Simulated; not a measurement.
## GaN (F-43m): V_N-Pt_Ga, q = +2

How does the lattice of GaN (F-43m) respond to V_N-Pt_Ga at charge +2, and which states lie at the filling edge? The model is a cell of 54 host atoms with 1 site emptied and Pt put on another atom's site.

Method: plane-wave PAW DFT, r2SCAN; relaxation and single points of a defect supercell at fixed charge in a uniform background.

## Step 1: The structure

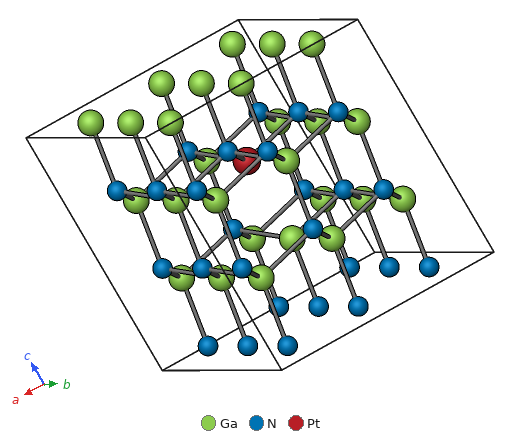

Start, viewed slightly off an axis; gallium green, nitrogen blue, platinum red.

The cell holds 53 atoms: 26 Ga, 26 N and 1 Pt. Cell: a = 9.542 Å, b = 9.542 Å, c = 9.542 Å, α = 60.0°, β = 60.0°, γ = 60.0°. It derives from GaN (space group F-43m). Nearest the centre at fractional (0.375, 0.375, 0.542): Pt28 at 0.97 Å, N24 at 2.45 Å, Ga44 at 2.45 Å, Ga32 at 2.45 Å, Ga27 at 2.45 Å, N12 at 2.45 Å, N29 at 2.45 Å, Ga46 at 3.33 Å. The cell carries charge +2.

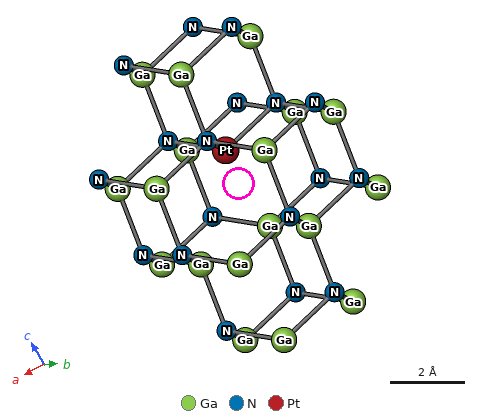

The atoms within 5 Å of the centre. A ring marks the centre wherever it is empty.

Coordinates:

```xyz
53
Lattice="0.0000 6.7473 6.7473 6.7473 0.0000 6.7473 6.7473 6.7473 0.0000" Properties=species:S:1:pos:R:3 pbc="T T T"
Ga    0.0000    0.0000    0.0000
N     1.1245    1.1245    1.1245
Ga    2.2491    2.2491    0.0000
N     3.3736    3.3736    1.1245
Ga    4.4982    4.4982    0.0000
N     5.6227    5.6227    1.1245
Ga    2.2491    0.0000    2.2491
N     3.3736    1.1245    3.3736
Ga    4.4982    2.2491    2.2491
N     5.6227    3.3736    3.3736
Ga    6.7473    4.4982    2.2491
N     7.8718    5.6227    3.3736
Ga    4.4982    0.0000    4.4982
N     5.6227    1.1245    5.6227
Ga    6.7473    2.2491    4.4982
N     7.8718    3.3736    5.6227
Ga    8.9964    4.4982    4.4982
N    10.1209    5.6227    5.6227
Ga    0.0000    2.2491    2.2491
N     1.1245    3.3736    3.3736
Ga    2.2491    4.4982    2.2491
N     3.3736    5.6227    3.3736
Ga    4.4982    6.7473    2.2491
N     5.6227    7.8718    3.3736
Ga    2.2491    2.2491    4.4982
N     3.3736    3.3736    5.6227
Ga    4.4982    4.4982    4.4982
Pt    6.7473    6.7473    4.4982
N     7.8718    7.8718    5.6227
Ga    4.4982    2.2491    6.7473
N     5.6227    3.3736    7.8718
Ga    6.7473    4.4982    6.7473
N     7.8718    5.6227    7.8718
Ga    8.9964    6.7473    6.7473
N    10.1209    7.8718    7.8718
Ga    0.0000    4.4982    4.4982
N     1.1245    5.6227    5.6227
Ga    2.2491    6.7473    4.4982
N     3.3736    7.8718    5.6227
Ga    4.4982    8.9964    4.4982
N     5.6227   10.1209    5.6227
Ga    2.2491    4.4982    6.7473
N     3.3736    5.6227    7.8718
Ga    4.4982    6.7473    6.7473
N     5.6227    7.8718    7.8718
Ga    6.7473    8.9964    6.7473
N     7.8718   10.1209    7.8718
Ga    4.4982    4.4982    8.9964
N     5.6227    5.6227   10.1209
Ga    6.7473    6.7473    8.9964
N     7.8718    7.8718   10.1209
Ga    8.9964    8.9964    8.9964
N    10.1209   10.1209   10.1209
```

The host's dielectric constants go in as inputs: 6.00 for the electrons alone, 10.56 with the ions, computed on the host (DFPT, PBEsol, on the r2SCAN cell), and a cell off the functional's own equilibrium shifts the ionic part.

The cell's shortest repeat is 9.5 Å.

## Step 2: Geometry, r2SCAN

Each atom starts 0.05 Å or so off its site in a random direction: a symmetric start keeps its symmetry, and would miss off-centre moves and Jahn–Teller distortions. Forces are taken on a 2×2×2 shifted mesh. The cell holds 2 electrons fewer than the neutral one, with a uniform background that keeps it neutral on the whole.

Contents of qp2.relax/input.yaml:

```yaml
crystal:
  lattice:
    - [0.0, 6.74729083, 6.74729083]
    - [6.74729083, 0.0, 6.74729083]
    - [6.74729083, 6.74729083, 0.0]
  atoms:
    - { symbol: Ga, position: [0.0, 0.0, 0.0] }
    - { symbol: "N", position: [0.08333333, 0.08333333, 0.08333333] }
    - { symbol: Ga, position: [0.0, 0.0, 0.33333333] }
    - { symbol: "N", position: [0.08333333, 0.08333333, 0.41666667] }
    - { symbol: Ga, position: [0.0, 0.0, 0.66666667] }
    - { symbol: "N", position: [0.08333333, 0.08333333, 0.75] }
    - { symbol: Ga, position: [0.0, 0.33333333, 0.0] }
    - { symbol: "N", position: [0.08333333, 0.41666667, 0.08333333] }
    - { symbol: Ga, position: [0.0, 0.33333333, 0.33333333] }
    - { symbol: "N", position: [0.08333333, 0.41666667, 0.41666667] }
    - { symbol: Ga, position: [0.0, 0.33333333, 0.66666667] }
    - { symbol: "N", position: [0.08333333, 0.41666667, 0.75] }
    - { symbol: Ga, position: [0.0, 0.66666667, 0.0] }
    - { symbol: "N", position: [0.08333333, 0.75, 0.08333333] }
    - { symbol: Ga, position: [0.0, 0.66666667, 0.33333333] }
    - { symbol: "N", position: [0.08333333, 0.75, 0.41666667] }
    - { symbol: Ga, position: [0.0, 0.66666667, 0.66666667] }
    - { symbol: "N", position: [0.08333333, 0.75, 0.75] }
    - { symbol: Ga, position: [0.33333333, 0.0, 0.0] }
    - { symbol: "N", position: [0.41666667, 0.08333333, 0.08333333] }
    - { symbol: Ga, position: [0.33333333, 0.0, 0.33333333] }
    - { symbol: "N", position: [0.41666667, 0.08333333, 0.41666667] }
    - { symbol: Ga, position: [0.33333333, 0.0, 0.66666667] }
    - { symbol: "N", position: [0.41666667, 0.08333333, 0.75] }
    - { symbol: Ga, position: [0.33333333, 0.33333333, 0.0] }
    - { symbol: "N", position: [0.41666667, 0.41666667, 0.08333333] }
    - { symbol: Ga, position: [0.33333333, 0.33333333, 0.33333333] }
    - { symbol: Pt, position: [0.33333333, 0.33333333, 0.66666667] }
    - { symbol: "N", position: [0.41666667, 0.41666667, 0.75] }
    - { symbol: Ga, position: [0.33333333, 0.66666667, 0.0] }
    - { symbol: "N", position: [0.41666667, 0.75, 0.08333333] }
    - { symbol: Ga, position: [0.33333333, 0.66666667, 0.33333333] }
    - { symbol: "N", position: [0.41666667, 0.75, 0.41666667] }
    - { symbol: Ga, position: [0.33333333, 0.66666667, 0.66666667] }
    - { symbol: "N", position: [0.41666667, 0.75, 0.75] }
    - { symbol: Ga, position: [0.66666667, 0.0, 0.0] }
    - { symbol: "N", position: [0.75, 0.08333333, 0.08333333] }
    - { symbol: Ga, position: [0.66666667, 0.0, 0.33333333] }
    - { symbol: "N", position: [0.75, 0.08333333, 0.41666667] }
    - { symbol: Ga, position: [0.66666667, 0.0, 0.66666667] }
    - { symbol: "N", position: [0.75, 0.08333333, 0.75] }
    - { symbol: Ga, position: [0.66666667, 0.33333333, 0.0] }
    - { symbol: "N", position: [0.75, 0.41666667, 0.08333333] }
    - { symbol: Ga, position: [0.66666667, 0.33333333, 0.33333333] }
    - { symbol: "N", position: [0.75, 0.41666667, 0.41666667] }
    - { symbol: Ga, position: [0.66666667, 0.33333333, 0.66666667] }
    - { symbol: "N", position: [0.75, 0.41666667, 0.75] }
    - { symbol: Ga, position: [0.66666667, 0.66666667, 0.0] }
    - { symbol: "N", position: [0.75, 0.75, 0.08333333] }
    - { symbol: Ga, position: [0.66666667, 0.66666667, 0.33333333] }
    - { symbol: "N", position: [0.75, 0.75, 0.41666667] }
    - { symbol: Ga, position: [0.66666667, 0.66666667, 0.66666667] }
    - { symbol: "N", position: [0.75, 0.75, 0.75] }
  host:
    repeats: [3, 3, 3]
    atoms:
      - { symbol: Ga, position: [0.0, 0.0, 0.0] }
      - { symbol: "N", position: [0.25, 0.25, 0.25] }
total_charge: 2
basis:
  ecutwfc: 500
  xc_grid: 2
hamiltonian:
  xc: r2scan
  pseudopotentials: { kind: paw, paw: { folder: soft_1 } }
kpoints:
  mp_grid: { grid: [2, 2, 2], shift: [0.5, 0.5, 0.5] }
scf:
  occupations: { method: fixed }
  max_iter: 80
output:
  forces: true
  charged_corrections:
    epsilon: 6.0
    static_epsilon: 10.56
    defect_position: [0.375, 0.375, 0.541667]
relax:
  f_tol: 0.02
  max_steps: 80
  random_displacement: { amplitude: 0.05, seed: 9722 }
checkpoint:
  write: "../qp2.relax.run"
  compress: false
  write_wavefunctions: true
  write_every: 100000
```

Command:

```console
dft run input.yaml --threads 4 --pin off --max-ram 15073MiB --backend cpu --events-out ev --progress --plain --runs-dir out
```

Numbers of over 12 decimals in the logs are rounded to 6 here.

The log of the run:

```text
[... repeated set-up lines and file paths are left out, and long positions are rounded to six places ...]
Engine: dft, aarch64-unknown-linux-gnu
Pseudopotentials: kind: paw
Pseudopotential: Ga, paw, valence charge 13, recommended cutoff 500 eV (meta_gga), soft_1/Ga.paw
Pseudopotential: N, paw, valence charge 5, recommended cutoff 500 eV (meta_gga), soft_1/N.paw
Pseudopotential: Pt, paw, valence charge 18, recommended cutoff 500 eV (meta_gga), soft_1/Pt.paw
Functional definition: r2SCAN
  parameter k0 = 0.174
  parameter k1 = 0.065
  parameter a1 = 4.9479
  exchange = r2scan_x(k0 = k0, k1 = k1, a1 = a1)
  correlation = r2scan_c
Crystal: 53 atoms, lattice volume = 614.353 Å³
Basis set: ecut = 500 eV, 15593 PW (Γ), exchange–correlation on 144×144×144 points (8 copies of the dense FFT grid, shifted against one another)
Bands: 295, of which v1, the nominal top of the filled ones, is band 242 counted from 1 (241 counted from 0)
Symmetry: 1 space group operations
k-points: 4 of 8 (time reversal used)
Non-local potential: Ga, projectors of the file, l = 0: 2, l = 1: 2, l = 2: 3, l = 3: 1
Non-local potential: N, projectors of the file, l = 0: 2, l = 1: 2, l = 2: 1
Non-local potential: Pt, projectors of the file, l = 0: 3, l = 1: 2, l = 2: 2, l = 3: 1
PAW form: soft (Blöchl's): semilocal exchange-correlation on the pseudo side does not see the compensation charge
PAW frozen core: Ga, regenerated for the run's functional (the file was generated under x = pbe(κ = 0.804, μ = 0.219515), c = pbe(β = 0.066725))
PAW frozen core: N, regenerated for the run's functional (the file was generated under x = pbe(κ = 0.804, μ = 0.219515), c = pbe(β = 0.066725))
PAW frozen core: Pt, regenerated for the run's functional (the file was generated under x = pbe(κ = 0.804, μ = 0.219515), c = pbe(β = 0.066725))
PAW one-centre angular grid: Ga, 590 points (default); XC on 160 Gauss nodes
PAW one-centre angular grid: N, 302 points (default); XC on 160 Gauss nodes
PAW one-centre angular grid: Pt, 590 points (default); XC on 160 Gauss nodes
Initial density: superposition of atomic densities (chi_scale 0.1, normalization cell, long waves kept (reshape's long-wave potential 0.17 eV rms))
Initial wavefunctions: pseudopotential atomic-orbital guess
Functional: x = r2scan, c = r2scan; τ floored in thin density (d = 2e-4 eV/Å³)
SCF iter   1: F=—  HF=-121160.994647 eV  |F-HF|=—  |Δ(HF+E_count)|=         —  Δρ=1.37e-1  dr2=1.21e2  dr2_τ=9.54e0  ethr=3.10e-3  ⟨swp⟩=4.5  Hψ=3101  notcnv=0  defer=201
preconditioner: auto → Resta (q_TF=auto, 2.622 Å⁻¹)  ε∞=4.4  [insulator: Δε(μ)=0.376 eV  Ē_g=17.837 eV  n_scr=168 (ndim 8)  ℏωp=32.7 eV  f_vac=0.000  ε∞_Penn≈4.4]
SCF iter   2: F=—  HF=-121139.548994 eV  |F-HF|=—  |Δ(HF+E_count)|=    2.14e1  Δρ=6.40e-2  dr2=2.17e1  dr2_τ=5.81e0  ethr=3.10e-3  ⟨swp⟩=3.0  Hψ=2290  notcnv=0  defer=204
SCF iter   3: F=—  HF=-121138.439540 eV  |F-HF|=—  |Δ(HF+E_count)|=    1.11e0  Δρ=3.53e-2  dr2=7.55e0  dr2_τ=9.69e-1  ethr=3.10e-3  ⟨swp⟩=3.0  Hψ=2285  notcnv=0  defer=203
SCF iter   4: F=—  HF=-121137.643038 eV  |F-HF|=—  |Δ(HF+E_count)|=   7.97e-1  Δρ=1.03e-2  dr2=6.32e-1  dr2_τ=9.22e-2  ethr=1.56e-3  ⟨swp⟩=2.0  Hψ=1345  notcnv=0  defer=204
SCF iter   5: F=—  HF=-121137.653715 eV  |F-HF|=—  |Δ(HF+E_count)|=   1.07e-2  Δρ=4.19e-3  dr2=1.14e-1  dr2_τ=9.68e-3  ethr=1.31e-4  ⟨swp⟩=2.0  Hψ=1947  notcnv=0  defer=204
SCF iter   6: F=—  HF=-121137.682916 eV  |F-HF|=—  |Δ(HF+E_count)|=   2.92e-2  Δρ=2.63e-3  dr2=4.42e-2  dr2_τ=4.91e-3  ethr=2.36e-5  ⟨swp⟩=2.5  Hψ=1950  notcnv=0  defer=204
SCF iter   7: F=—  HF=-121137.682754 eV  |F-HF|=—  |Δ(HF+E_count)|=   1.61e-4  Δρ=5.81e-4  dr2=2.47e-3  dr2_τ=3.63e-4  ethr=9.13e-6  ⟨swp⟩=2.2  Hψ=1948  notcnv=0  defer=204
SCF iter   8: F=—  HF=-121137.682573 eV  |F-HF|=—  |Δ(HF+E_count)|=   1.81e-4  Δρ=1.85e-4  dr2=1.88e-4  dr2_τ=2.93e-5  ethr=5.10e-7  ⟨swp⟩=2.0  Hψ=2131  notcnv=0  defer=204
SCF iter   9: F=—  HF=-121137.682706 eV  |F-HF|=—  |Δ(HF+E_count)|=   1.33e-4  Δρ=7.61e-5  dr2=3.73e-5  dr2_τ=4.12e-6  ethr=3.88e-8  ⟨swp⟩=2.0  Hψ=1939  notcnv=0  defer=204
SCF iter  10: F=—  HF=-121137.682720 eV  |F-HF|=—  |Δ(HF+E_count)|=   1.43e-5  Δρ=4.03e-5  dr2=1.04e-5  dr2_τ=1.52e-6  ethr=2.07e-9  ⟨swp⟩=4.0  Hψ=3602  notcnv=0
SCF iter  11: F=-121137.682720 eV  HF=-121137.682720 eV  |F-HF|=2.29e-8  |Δ(HF+E_count)|=   5.43e-7  Δρ=1.13e-5  dr2=6.66e-7  dr2_τ=6.86e-8  ethr=2.07e-9  ⟨swp⟩=3.0  Hψ=3116  notcnv=0
SCF 1 converged in 11 iterations: F = -121137.682720 eV  dr2 = 6.66e-7
  greatest PAW one-centre occupation: 1.000 electrons in one spin orbital (limit 2), on the Pt atom at site 27 (counted from 0), in its partial waves of l = 0
relax step   1: F+E_penalty+E_count = -121137.68271960 eV  Δ(F+E_penalty+E_count) = +0.000e0 eV  max|allowed force component| = 1.894e0 eV/Å  Δτ_max = 0.0000 Å  (11 SCF iters, dr2 threshold 1.00e-5 eV, accepted)
[...]
relax step   2: F+E_penalty+E_count = -121139.08158180 eV  Δ(F+E_penalty+E_count) = -1.399e0 eV  max|allowed force component| = 8.601e-1 eV/Å  Δτ_max = 0.0688 Å  (7 SCF iters, dr2 threshold 1.00e-4 eV, accepted)
[...]
relax step   8: F+E_penalty+E_count = -121139.46542791 eV  Δ(F+E_penalty+E_count) = +2.555e-2 eV  max|allowed force component| = 5.092e-1 eV/Å  Δτ_max = 0.0578 Å  (7 SCF iters, dr2 threshold 3.36e-5 eV, rejected (line search))
relax step   9: F+E_penalty+E_count = -121139.50338297 eV  Δ(F+E_penalty+E_count) = -1.240e-2 eV  max|allowed force component| = 4.333e-2 eV/Å  Δτ_max = 0.0278 Å  (9 SCF iters, accepted)
relax step  10: F+E_penalty+E_count = -121139.50488123 eV  Δ(F+E_penalty+E_count) = -1.498e-3 eV  max|allowed force component| = 3.237e-2 eV/Å  Δτ_max = 0.0122 Å  (8 SCF iters, accepted)
relax step  11: F+E_penalty+E_count = -121139.50591972 eV  Δ(F+E_penalty+E_count) = -1.038e-3 eV  max|allowed force component| = 2.244e-2 eV/Å  Δτ_max = 0.0152 Å  (8 SCF iters, accepted)
[...]
relax step  12: F+E_penalty+E_count = -121139.50658257 eV  Δ(F+E_penalty+E_count) = -6.629e-4 eV  max|allowed force component| = 1.325e-2 eV/Å  Δτ_max = 0.0194 Å  (9 SCF iters, accepted)
NSCF: frozen V_eff on 4 k-points
the band table was solved once a step of the walk had ended and its energy, with any forces and stress, was formed, with the checks that follow a solve (4588 applications of the Hamiltonian). They found nothing against the state; [...]
iter 1 solved again at ethr=1.70e-12 eV; its pass at ethr=3.10e-3 eV (dr2=8.23e-9 eV) is discarded
SCF iter   1: F=—  HF=-121139.506583 eV  |F-HF|=—  |Δ(HF+E_count)|=         —  Δρ=1.09e-6  dr2=8.28e-9  dr2_τ=9.40e-10  ethr=1.70e-12  ⟨swp⟩=2.0  Hψ=4196  notcnv=0
SCF iter   2: F=-121139.506583 eV  HF=-121139.506583 eV  |F-HF|=1.75e-10  |Δ(HF+E_count)|=  2.33e-10  Δρ=5.03e-7  dr2=1.84e-9  dr2_τ=1.93e-10  ethr=1.70e-12  ⟨swp⟩=3.0  Hψ=2957  notcnv=0
SCF 13 converged in 2 iterations: F = -121139.506583 eV  dr2 = 1.84e-9
NSCF: frozen V_eff on 4 k-points
the band table was solved once a step of the walk had ended and its energy, with any forces and stress, was formed, with the checks that follow a solve (3510 applications of the Hamiltonian). They found nothing against the state; [...]
SCF converged after 2 iterations
Free energy (F): -121139.506583 eV
Harris-Foulkes:  -121139.506583 eV  (|F-HF|=1.75e-10)
Internal energy: -121139.506583 eV  (E = F + TS)
E sigma→0 (E₀):  -121139.506583 eV
Fermi energy:    10.275862 eV
--- Per-component energies (eV) ---
  E_band       = -725.720052
  E_kinetic    = 6811.748697
  E_local      = -38907.145598  (includes V_loc(G=0)·N_el)
  E_nonlocal   = -1178.398287
  E_hartree    = 24153.781613
  E_xc         = -3207.783064
  E_vxc        = -3905.511715  (∫ρ·V_xc dr)
  E_paw        = -65176.663532  (= ΣΔE_a)
  E_vpaw       = -12070.645953  (= ΣTr[D̂ρ^β])
  E_aug_tail   = 0.001205  (compensation charges beyond the density's cutoff)
  E_vtau       = 216.668302  (kinetic-family band-sum trace: ∫τ·v_τ [+ j·A + Jᵃ·Aᵃ] dr)
  E_ewald      = -43617.067617
  E_core_change = -17.980001  (= ΣΔE_core)
  E_smearing   = -0.000000  (= −TS)
  E_closure    = -0.000000  (closes the sum)
  E_deformation_potential = 36.255217  (in the stress; not in F)
  Σ components = -121139.506583   (vs F -121139.506583, Δ=0.00e0)
--- Forces (eV/Å), atoms counted from 1 ---
  atom   1  Ga    -0.00204566     0.00009207     0.00110218
  atom   2  N     -0.00059594    -0.00014602     0.00044795
  [... 7 atoms left out ...]
  atom  10  N     -0.00102736     0.00305113     0.00691362
  atom  11  Ga     0.00105297     0.00317931     0.00019384
  atom  12  N     -0.00765857    -0.00205186    -0.00498469
  [... 9 atoms left out ...]
  atom  22  N      0.00404292     0.00036778     0.00715255
  [... 1 atom left out ...]
  atom  24  N      0.00444052    -0.01020316     0.00054637
  [... 2 atoms left out ...]
  atom  27  Ga    -0.00545750    -0.00810814    -0.00965190
  atom  28  Pt     0.00124628     0.00390316    -0.00854326
  atom  29  N     -0.00245157     0.00167085     0.01327096
  [... 2 atoms left out ...]
  atom  32  Ga     0.00656061    -0.00134581     0.00288103
  [... 11 atoms left out ...]
  atom  44  Ga    -0.00012900     0.00587892     0.00296895
  [... 9 atoms left out ...]
  max |Σ_I F_I| component: 6.20e-3 eV/Å
--- Charged-cell corrections in eV (Makov–Payne, q = +2.000 e, ε = 10.560) ---
  F (periodic)     = -121139.506583  (uncorrected; the corrections below are reported, never added to it)
  E_corr1          = +0.926584  (monopole, q²α_M/2εL)
  F Makov-Payne    = -121138.579999  (F + E_corr1; no measured alignment; for a localised charge, not one spread in a band: unchecked)
  no potential alignment in this run, which stands beside a crystal: run the host's input off dft write-host-input, and read the two finished runs by dft place-levels (neither reads a slab, a wire or a sheet, whose cell leaves a vacuum)
--- Band table (eV) ---
  k-point 0: bands = ["-90.8368", "-44.5331", "-44.3963", "-44.1851", [... 287 left out ...] "18.7969", "18.8851", "18.9558", "19.1468"]
  k-point 1: bands = ["-90.8368", "-44.5331", "-44.3963", "-44.1851", [... 287 left out ...] "18.6182", "18.7341", "18.7891", "18.8747"]
  [... further k-points left out ...]
--- Relaxed structure (12 steps of the walk, 11 accepted, 0 SCFs on fresh bases) ---
  F+E_penalty+E_count = -121139.50658257 eV   max|allowed force component| = 1.325e-2 eV/Å
  atoms:
    - { symbol: Ga, position: [-0.000980, -0.000317, 0.001206] }
    - { symbol: N, position: [0.083042, 0.083672, 0.083515] }
    [... 7 atoms left out ...]
    - { symbol: N, position: [0.081874, 0.418225, 0.418168] }
    - { symbol: Ga, position: [-0.002308, 0.331379, 0.668367] }
    - { symbol: N, position: [0.077726, 0.420750, 0.750786] }
    [... 9 atoms left out ...]
    - { symbol: N, position: [0.417563, 0.082482, 0.418157] }
    [... 1 atom left out ...]
    - { symbol: N, position: [0.420090, 0.078226, 0.750822] }
    [... 2 atoms left out ...]
    - { symbol: Ga, position: [0.324839, 0.325431, 0.328552] }
    - { symbol: Pt, position: [0.342961, 0.343612, 0.636669] }
    - { symbol: N, position: [0.418743, 0.419538, 0.745964] }
    [... 2 atoms left out ...]
    - { symbol: Ga, position: [0.325913, 0.678018, 0.337169] }
    [... 11 atoms left out ...]
    - { symbol: Ga, position: [0.677490, 0.326538, 0.337059] }
    [... 9 atoms left out ...]
```

Run time: 11 min. Hardware: 4 threads of Arm Neoverse V2, shared host; peak memory 5.2 GiB; 45 min of CPU time.

[end of part 1 of 2]

[Logs are printed without paths, hosts, clocks, repeated set-up lines and the standing remarks that a program may print on its own settings, such as how far it seeks lower states.]

[Hosts, paths, dates, database ids (printed as entryN), source tags and the programs' standing remarks are cut or masked in the printed files.]

[A defect's name tells the site on which it was built; relaxed atoms can leave that site.]

[For some hosts the program warned that the k-mesh of the response run may be too coarse for force constants and the static dielectric constant; such warnings are not shown here.]
